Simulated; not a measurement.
# Phonons of FeGe

FeGe, cubic, space group P2₁3 (No. 198), a = 4.597 Å. Frequencies computed with PBEsol from force constants that density-functional perturbation theory gave on 4 × 4 × 4 wavevectors (a plane-wave cutoff of 420 eV and 8 × 8 × 8 k-points), at the computed lattice constants.

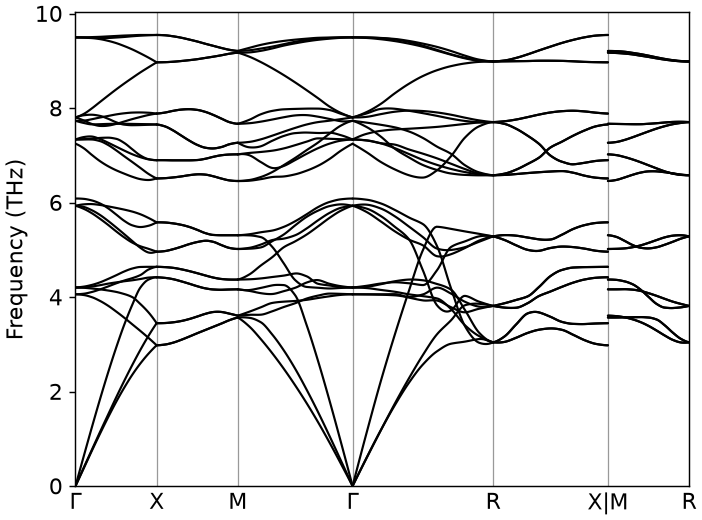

## Questions

1. What is the highest frequency on the path, in THz and in meV?
2. How many atoms does the primitive cell hold, judging by the number of branches?

## Answers

1. 9.55 THz, which is 39.5 meV.
2. Eight: there are 24 branches, three for each atom.

The run is spin-polarised and ferromagnetic; other magnetic orders weren't compared here.

Measured cost: 82 s on 1 × NVIDIA GB200 (shared by up to 2 runs) with 16 threads of Arm Neoverse V2, shared host (DFPT phonons, PBEsol, spin-polarised, FeGe, 8 atoms, k-mesh 8×8×8, cutoff 420 eV, q-mesh 4×4×4).
